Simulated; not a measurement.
# C₁₁H₁₄OZr: one molecule under many settings

Aim: run C₁₁H₁₄OZr under a spread of inputs, and see what each costs and gives.

The runs use an electronic-structure code, Gaussian basis; the settings change from run to run.

2 further runs of the same task are left out: 2 for a known fault of the program.

### 1 The molecule

The structure was relaxed beforehand with PBE0-D4 in a triple-zeta def2 set. Zr takes a core potential in def2 sets; no spin-orbit term is included.

SMILES `C[O][ZrH]12345678([C@H]9[C@@H]1[C@@H]2[C@@H]3[C@H]94)[C@H]1[C@@H]5[C@@H]6[C@@H]7[C@H]18`, 27 atoms, charge 0, spin multiplicity 1.

Atoms are counted from 1 here; the program's logs count them from 0.

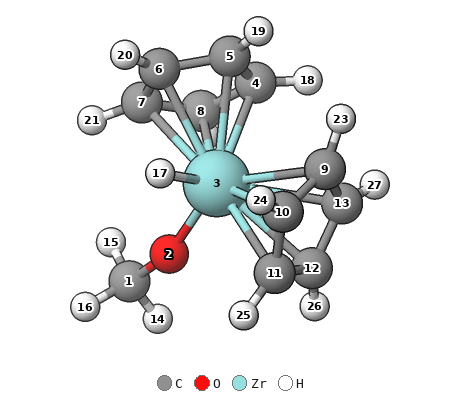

The structure; carbon grey, oxygen red, zirconium light teal, hydrogen white; atoms are numbered from 1 in the order of the file.

### 2 r2SCAN0/def2-mTZVPP

This run has charge -1, multiplicity 2, atoms shaken by 0.03 Å, D4 dispersion, high accuracy, the search for lower states set to off.

File in.yaml:

```yaml
crystal:
  periodic: [false, false, false]
  atoms:
    - {symbol: C, position_ang: [-1.504257, -2.650639, 1.235725]}
    - {symbol: O, position_ang: [-0.488114, -1.640891, 0.875339]}
    - {symbol: Zr, position_ang: [0.245178, -0.002633, 0.257548]}
    - {symbol: C, position_ang: [-1.328458, 1.452978, -1.111556]}
    - {symbol: C, position_ang: [-0.707778, 2.336525, -0.263387]}
    - {symbol: C, position_ang: [-1.155961, 2.058709, 1.028162]}
    - {symbol: C, position_ang: [-2.051755, 0.962120, 0.954285]}
    - {symbol: C, position_ang: [-2.172876, 0.569019, -0.405782]}
    - {symbol: C, position_ang: [2.042170, 0.906821, -1.137278]}
    - {symbol: C, position_ang: [2.706822, 0.374997, -0.001245]}
    - {symbol: C, position_ang: [2.470708, -1.049453, -0.032381]}
    - {symbol: C, position_ang: [1.705440, -1.336160, -1.182651]}
    - {symbol: C, position_ang: [1.482876, -0.160029, -1.914445]}
    - {symbol: H, position_ang: [-1.426207, -3.448673, 0.597026]}
    - {symbol: H, position_ang: [-2.448123, -2.188551, 1.194537]}
    - {symbol: H, position_ang: [-1.308350, -2.926879, 2.273250]}
    - {symbol: H, position_ang: [0.863320, 0.636600, 1.850500]}
    - {symbol: H, position_ang: [-1.226176, 1.445468, -2.197238]}
    - {symbol: H, position_ang: [0.033162, 3.095218, -0.500988]}
    - {symbol: H, position_ang: [-0.849380, 2.496926, 1.974059]}
    - {symbol: H, position_ang: [-2.532938, 0.450012, 1.809023]}
    - {symbol: H, position_ang: [-2.797310, -0.165188, -0.872429]}
    - {symbol: H, position_ang: [2.168507, 1.969692, -1.461972]}
    - {symbol: H, position_ang: [3.209582, 0.885940, 0.768169]}
    - {symbol: H, position_ang: [2.731896, -1.779744, 0.746575]}
    - {symbol: H, position_ang: [1.396264, -2.259353, -1.472316]}
    - {symbol: H, position_ang: [0.920990, 0.001647, -2.818049]}
basis:
  gaussian: {orbitals: def2-mTZVPP}
total_charge: -1
magnetization: {spin_polarized: true, initial_magnetization: 1}
hamiltonian: {xc: {name: r2SCAN0}, dispersion: d4}
accuracy: high
scf: {lower_state_search: off}
```

Launch:

```sh
$ dft run in.yaml --threads 11 --pin off --events-out ev --progress --plain --max-ram 166912MiB --backend cuda --devices 0, --max-vram 75GiB
```

Log:

```text
Functional definition: r2SCAN0
  name "r2SCAN0"
  cite "Bursch, Neugebauer, Ehlert & Grimme, J. Chem. Phys. 156, 134105 (2022) doi:10.1063/5.0086040"
  cite "Furness, Kaplan, Ning, Perdew & Sun, J. Phys. Chem. Lett. 11, 8208 (2020) doi:10.1021/acs.jpclett.0c02405"
  cite "Furness, Kaplan, Ning, Perdew & Sun, J. Phys. Chem. Lett. 11, 9248 (2020) doi:10.1021/acs.jpclett.0c03077"
  parent r2scan
  parameter a = 0.25
  parameter k0 = 0.174
  parameter k1 = 0.065
  parameter a1 = 4.9479
  exchange = (1 - a)*r2scan_x(k0 = k0, k1 = k1, a1 = a1) + a*exact_x
  correlation = r2scan_c
these checks for a lower state are left out or cut short: stability, starts, cluster_reference, orbital_swaps, neighbouring_geometries, increment
7560 factors; integrals over basis functions are off by at most 1.6e-7 eV
mean field evaluation 1: about -14940.0296 eV, gradient 6.3e1 eV
mean field evaluation 2: about -14920.5462 eV, gradient 9.0e1 eV
mean field evaluation 4: about -14958.0031 eV, gradient 8.1e0 eV
mean field evaluation 8: about -14958.4665 eV, gradient 6.0e-1 eV
mean field evaluation 16: about -14958.4700 eV, gradient 7.4e-3 eV
mean field evaluation 32: about -14958.4700 eV, gradient 1.5e-5 eV
mean field -14958.47000621 eV, -549.7136335133 hartree, gradient 9.5e-8 eV, S^2 0.757100; 0 other end points of the search recorded, 0 dependent functions left out
reference -14958.47001548 eV, -549.7136338539 hartree; 51, 50 occupied and 285, 286 virtual orbitals, 7560 factors
Total energy: -14958.77669151 eV, -549.7249039901 hartree
Checks for a lower state left out: stability, starts, cluster_reference, orbital_swaps, neighbouring_geometries, increment
```

Wall time 8.5 s (1 × H100 with 11 threads of AMD EPYC 7R13, shared host).

⟨S²⟩ 0.757.

### 3 PBE0-DH/def2-mTZVP

File in.yaml:

```yaml
crystal:
  periodic: [false, false, false]
  atoms:
    - {symbol: C, position_ang: [-1.469350, -2.598211, 1.233361]}
    - {symbol: O, position_ang: [-0.501663, -1.683060, 0.868097]}
    - {symbol: Zr, position_ang: [0.190836, 0.027851, 0.268509]}
    - {symbol: C, position_ang: [-1.319856, 1.440108, -1.154109]}
    - {symbol: C, position_ang: [-0.697596, 2.329001, -0.249761]}
    - {symbol: C, position_ang: [-1.153604, 2.022983, 1.049494]}
    - {symbol: C, position_ang: [-2.061993, 0.947922, 0.946167]}
    - {symbol: C, position_ang: [-2.167895, 0.590423, -0.412154]}
    - {symbol: C, position_ang: [2.101900, 0.915786, -1.161124]}
    - {symbol: C, position_ang: [2.698203, 0.355283, -0.017329]}
    - {symbol: C, position_ang: [2.464171, -1.040926, -0.045183]}
    - {symbol: C, position_ang: [1.727868, -1.338188, -1.203275]}
    - {symbol: C, position_ang: [1.477463, -0.126785, -1.885844]}
    - {symbol: H, position_ang: [-1.466857, -3.463297, 0.557885]}
    - {symbol: H, position_ang: [-2.476483, -2.157018, 1.213657]}
    - {symbol: H, position_ang: [-1.284490, -2.966708, 2.249280]}
    - {symbol: H, position_ang: [0.886995, 0.666399, 1.851356]}
    - {symbol: H, position_ang: [-1.190263, 1.428566, -2.225889]}
    - {symbol: H, position_ang: [0.003466, 3.108974, -0.505774]}
    - {symbol: H, position_ang: [-0.865951, 2.525967, 1.958375]}
    - {symbol: H, position_ang: [-2.561265, 0.461241, 1.771019]}
    - {symbol: H, position_ang: [-2.774070, -0.208780, -0.814072]}
    - {symbol: H, position_ang: [2.107728, 1.960553, -1.432987]}
    - {symbol: H, position_ang: [3.245287, 0.888981, 0.743396]}
    - {symbol: H, position_ang: [2.767202, -1.747369, 0.713209]}
    - {symbol: H, position_ang: [1.368742, -2.314739, -1.492745]}
    - {symbol: H, position_ang: [0.951496, -0.024938, -2.823595]}
basis:
  gaussian: {orbitals: def2-mTZVP}
hamiltonian: {xc: {name: PBE0-DH}}
output: {forces: true}
```

Launched as before.

Log, cut to the lines that bear on the results:

```text
Functional definition: PBE0-DH
  name "PBE0-DH"
  cite "Brémond & Adamo, J. Chem. Phys. 135, 024106 (2011) doi:10.1063/1.3604569"
  cite "Perdew, Burke & Ernzerhof, Phys. Rev. Lett. 77, 3865 (1996) doi:10.1103/PhysRevLett.77.3865"
[...]
3032 factors; integrals over basis functions are off by at most 1.2e-3 eV
[...]
mean field -14942.32460865 eV, -549.1203010966 hartree, gradient 8.0e-6 eV, S^2 0.000000; 0 other end points of the search recorded, 0 dependent functions left out
12 core orbitals not correlated: weight in the atoms' cores, before any rotation towards them, 1.000 or more for the frozen orbitals, at most 0.000 for the correlated occupied ones
reference -14942.32464375 eV, -549.1203023864 hartree; 38, 38 occupied and 258, 258 virtual orbitals, 3032 factors
second order -67.24623902 eV of doubles, -0.00000000 eV of singles
[...]
Atom 17 at    -1.190263     1.428566    -2.225889 Å, force    -0.024301     0.009581     0.105013 eV/Å
Atom 18 at     0.003466     3.108974    -0.505774 Å, force    -0.077217    -0.070805     0.028364 eV/Å
Atom 19 at    -0.865951     2.525967     1.958375 Å, force    -0.041217    -0.042788    -0.095899 eV/Å
Atom 20 at    -2.561265     0.461241     1.771019 Å, force     0.045537     0.056971    -0.081736 eV/Å
Atom 21 at    -2.774070    -0.208780    -0.814072 Å, force     0.051648     0.086365     0.038722 eV/Å
Atom 22 at     2.107728     1.960553    -1.432987 Å, force     0.009596    -0.104667     0.023599 eV/Å
Atom 23 at     3.245287     0.888981     0.743396 Å, force    -0.044504    -0.057432    -0.085446 eV/Å
Atom 24 at     2.767202    -1.747369     0.713209 Å, force    -0.023252     0.071551    -0.079853 eV/Å
Atom 25 at     1.368742    -2.314739    -1.492745 Å, force     0.041804     0.096712     0.026418 eV/Å
Atom 26 at     0.951496    -0.024938    -2.823595 Å, force     0.068219    -0.015079     0.084377 eV/Å
Dipole moment:    -0.220555    -0.029746    -0.307746 e Å
```

Run time: 3.6 s. Hardware: 1 × H100 with 11 threads of AMD EPYC 7R13, shared host; peak host memory 2.4 GiB.

Largest force 0.248 eV/Å, dipole 1.82 D.

### 4 r2SCAN/def2-TZVP

Set apart from the defaults: atoms shaken by 0.03 Å, density fitting with def2-universal-jkfit, D3(BJ) with three-body dispersion, high accuracy.

File in.yaml:

```yaml
crystal:
  periodic: [false, false, false]
  atoms:
    - {symbol: C, position_ang: [-1.474428, -2.670124, 1.237243]}
    - {symbol: O, position_ang: [-0.502498, -1.670547, 0.846197]}
    - {symbol: Zr, position_ang: [0.110884, 0.030944, 0.321291]}
    - {symbol: C, position_ang: [-1.354315, 1.489445, -1.139713]}
    - {symbol: C, position_ang: [-0.695969, 2.329425, -0.272395]}
    - {symbol: C, position_ang: [-1.165839, 2.056167, 1.076571]}
    - {symbol: C, position_ang: [-2.091158, 0.951063, 0.941573]}
    - {symbol: C, position_ang: [-2.161524, 0.619605, -0.482023]}
    - {symbol: C, position_ang: [2.137247, 0.966257, -1.170828]}
    - {symbol: C, position_ang: [2.665921, 0.371980, 0.004950]}
    - {symbol: C, position_ang: [2.487737, -1.019912, -0.044001]}
    - {symbol: C, position_ang: [1.702982, -1.312224, -1.223351]}
    - {symbol: C, position_ang: [1.459507, -0.155583, -1.836165]}
    - {symbol: H, position_ang: [-1.440734, -3.396140, 0.508497]}
    - {symbol: H, position_ang: [-2.511057, -2.184212, 1.158475]}
    - {symbol: H, position_ang: [-1.296056, -2.940703, 2.239628]}
    - {symbol: H, position_ang: [0.906250, 0.697964, 1.828140]}
    - {symbol: H, position_ang: [-1.179540, 1.422254, -2.174251]}
    - {symbol: H, position_ang: [-0.042925, 3.105358, -0.513489]}
    - {symbol: H, position_ang: [-0.906425, 2.564707, 1.994532]}
    - {symbol: H, position_ang: [-2.555521, 0.471480, 1.793878]}
    - {symbol: H, position_ang: [-2.751690, -0.162264, -0.812620]}
    - {symbol: H, position_ang: [2.094507, 1.960005, -1.450613]}
    - {symbol: H, position_ang: [3.250883, 0.895837, 0.745585]}
    - {symbol: H, position_ang: [2.729659, -1.754682, 0.758383]}
    - {symbol: H, position_ang: [1.378411, -2.354860, -1.494508]}
    - {symbol: H, position_ang: [0.956733, -0.054322, -2.820331]}
basis:
  gaussian: {orbitals: def2-TZVP, fitting: {mean_field: def2-universal-jkfit}}
hamiltonian: {xc: {name: r2SCAN}, dispersion: d3bjatm}
accuracy: high
```

Launched as before.

Log:

```text
Functional definition: r2SCAN
  name "r2SCAN"
  cite "Furness, Kaplan, Ning, Perdew & Sun, J. Phys. Chem. Lett. 11, 8208 (2020) doi:10.1021/acs.jpclett.0c02405"
  cite "Furness, Kaplan, Ning, Perdew & Sun, J. Phys. Chem. Lett. 11, 9248 (2020) doi:10.1021/acs.jpclett.0c03077"
  parent r2scan
  parameter k0 = 0.174
  parameter k1 = 0.065
  parameter a1 = 4.9479
  exchange = r2scan_x(k0 = k0, k1 = k1, a1 = a1)
  correlation = r2scan_c
1409 factors; integrals over basis functions are off by at most 9.1e-1 eV
mean field evaluation 1: about -14930.5571 eV, gradient 1.2e2 eV
mean field evaluation 2: about -14840.1298 eV, gradient 2.3e2 eV
mean field evaluation 4: about -14961.0410 eV, gradient 2.6e1 eV
mean field evaluation 8: about -14962.5165 eV, gradient 4.0e-1 eV
mean field evaluation 16: about -14962.5417 eV, gradient 1.3e-3 eV
mean field -14962.54167371 eV, -549.8632645338 hartree, gradient 6.3e-8 eV, S^2 0.000000; 0 other end points of the search recorded, 0 dependent functions left out
reference -14962.54167554 eV, -549.8632646011 hartree; 50, 50 occupied and 446, 446 virtual orbitals, 1409 factors
Total energy: -14962.81977205 eV, -549.8734844593 hartree
```

Run time: 3.1 s. Hardware: 1 × H100 with 11 threads of AMD EPYC 7R13, shared host.

### 5 SVWN5/def2-mTZVP

Set apart from the defaults: charge -1, multiplicity 2.

File in.yaml:

```yaml
crystal:
  periodic: [false, false, false]
  atoms:
    - {symbol: C, position_ang: [-1.469350, -2.598211, 1.233361]}
    - {symbol: O, position_ang: [-0.501663, -1.683060, 0.868097]}
    - {symbol: Zr, position_ang: [0.190836, 0.027851, 0.268509]}
    - {symbol: C, position_ang: [-1.319856, 1.440108, -1.154109]}
    - {symbol: C, position_ang: [-0.697596, 2.329001, -0.249761]}
    - {symbol: C, position_ang: [-1.153604, 2.022983, 1.049494]}
    - {symbol: C, position_ang: [-2.061993, 0.947922, 0.946167]}
    - {symbol: C, position_ang: [-2.167895, 0.590423, -0.412154]}
    - {symbol: C, position_ang: [2.101900, 0.915786, -1.161124]}
    - {symbol: C, position_ang: [2.698203, 0.355283, -0.017329]}
    - {symbol: C, position_ang: [2.464171, -1.040926, -0.045183]}
    - {symbol: C, position_ang: [1.727868, -1.338188, -1.203275]}
    - {symbol: C, position_ang: [1.477463, -0.126785, -1.885844]}
    - {symbol: H, position_ang: [-1.466857, -3.463297, 0.557885]}
    - {symbol: H, position_ang: [-2.476483, -2.157018, 1.213657]}
    - {symbol: H, position_ang: [-1.284490, -2.966708, 2.249280]}
    - {symbol: H, position_ang: [0.886995, 0.666399, 1.851356]}
    - {symbol: H, position_ang: [-1.190263, 1.428566, -2.225889]}
    - {symbol: H, position_ang: [0.003466, 3.108974, -0.505774]}
    - {symbol: H, position_ang: [-0.865951, 2.525967, 1.958375]}
    - {symbol: H, position_ang: [-2.561265, 0.461241, 1.771019]}
    - {symbol: H, position_ang: [-2.774070, -0.208780, -0.814072]}
    - {symbol: H, position_ang: [2.107728, 1.960553, -1.432987]}
    - {symbol: H, position_ang: [3.245287, 0.888981, 0.743396]}
    - {symbol: H, position_ang: [2.767202, -1.747369, 0.713209]}
    - {symbol: H, position_ang: [1.368742, -2.314739, -1.492745]}
    - {symbol: H, position_ang: [0.951496, -0.024938, -2.823595]}
basis:
  gaussian: {orbitals: def2-mTZVP}
total_charge: -1
magnetization: {spin_polarized: true, initial_magnetization: 1}
hamiltonian: {xc: {name: SVWN5}}
output: {forces: true}
```

Launched as before.

Log, cut to the lines that bear on the results:

```text
Functional definition: SVWN5
  name "SVWN5"
  cite "Dirac, Proc. Camb. Phil. Soc. 26, 376 (1930) doi:10.1017/S0305004100016108"
  cite "Slater, Phys. Rev. 81, 385 (1951) doi:10.1103/PhysRev.81.385"
  cite "Vosko, Wilk & Nusair, Can. J. Phys. 58, 1200 (1980) doi:10.1139/p80-159"
[...]
3113 factors; their error is unknown
[...]
mean field -14844.65643572 eV, -545.5310619431 hartree, gradient 2.9e-6 eV, S^2 0.750933; 10 other end points of the search recorded, 0 dependent functions left out
[...]
reference -14844.65652393 eV, -545.5310651849 hartree; 51, 50 occupied and 257, 258 virtual orbitals, 3113 factors
Total energy: -14844.65652393 eV, -545.5310651849 hartree
Atom 0 at    -1.469350    -2.598211     1.233361 Å, force     1.164778     1.143816    -0.406770 eV/Å
Atom 1 at    -0.501663    -1.683060     0.868097 Å, force    -1.178091    -2.164938     0.898171 eV/Å
[...]
Atom 17 at    -1.190263     1.428566    -2.225889 Å, force     0.095082    -0.010855    -0.417848 eV/Å
Atom 18 at     0.003466     3.108974    -0.505774 Å, force     0.292441     0.264862    -0.058658 eV/Å
Atom 19 at    -0.865951     2.525967     1.958375 Å, force     0.150576     0.148628     0.331092 eV/Å
Atom 20 at    -2.561265     0.461241     1.771019 Å, force    -0.158717    -0.186889     0.323735 eV/Å
Atom 21 at    -2.774070    -0.208780    -0.814072 Å, force    -0.221518    -0.280854    -0.127708 eV/Å
Atom 22 at     2.107728     1.960553    -1.432987 Å, force    -0.055183     0.406842    -0.047673 eV/Å
Atom 23 at     3.245287     0.888981     0.743396 Å, force     0.146816     0.212680     0.290000 eV/Å
Atom 24 at     2.767202    -1.747369     0.713209 Å, force     0.103472    -0.221210     0.279956 eV/Å
Atom 25 at     1.368742    -2.314739    -1.492745 Å, force    -0.152836    -0.325535    -0.097549 eV/Å
Atom 26 at     0.951496    -0.024938    -2.823595 Å, force    -0.246812     0.073012    -0.335698 eV/Å
Dipole moment:    -0.203374    -0.015811    -0.368378 e Å
```

Run time: 3.9 s. Hardware: 1 × H100 with 11 threads of AMD EPYC 7R13, shared host.

Largest force 2.623 eV/Å, ⟨S²⟩ 0.751.

### 6 B3LYP/def2-TZVP

Set apart from the defaults: D4 dispersion, the search for lower states set to full.

Changes to in.yaml since step 5:

```diff
@@ -31,6 +31,4 @@
 basis:
-  gaussian: {orbitals: def2-mTZVP}
-total_charge: -1
-magnetization: {spin_polarized: true, initial_magnetization: 1}
-hamiltonian: {xc: {name: SVWN5}}
-output: {forces: true}
+  gaussian: {orbitals: def2-TZVP}
+hamiltonian: {xc: {name: B3LYP}, dispersion: d4}
+scf: {lower_state_search: full}
```

The command is unchanged.

Log, cut to the lines that bear on the results:

```text
Functional definition: B3LYP
  name "B3LYP"
  cite "Stephens, Devlin, Chabalowski & Frisch, J. Phys. Chem. 98, 11623 (1994) doi:10.1021/j100096a001"
  cite "Becke, Phys. Rev. A 38, 3098 (1988) doi:10.1103/PhysRevA.38.3098"
  cite "Lee, Yang & Parr, Phys. Rev. B 37, 785 (1988) doi:10.1103/PhysRevB.37.785"
  cite "Vosko, Wilk & Nusair, Can. J. Phys. 58, 1200 (1980) doi:10.1139/p80-159"
[...]
3102 factors; their error is unknown
[...]
mean field -14971.01102266 eV, -550.1745073670 hartree, gradient 2.2e-5 eV, S^2 0.000000; 3 other end points of the search recorded, 0 dependent functions left out
reference -14971.01143856 eV, -550.1745226511 hartree; 50, 50 occupied and 446, 446 virtual orbitals, 3102 factors
Total energy: -14972.35438985 eV, -550.2238752008 hartree
```

Wall time 3.5 s (1 × H100 with 11 threads of AMD EPYC 7R13, shared host).

[end of part 1 of 2]
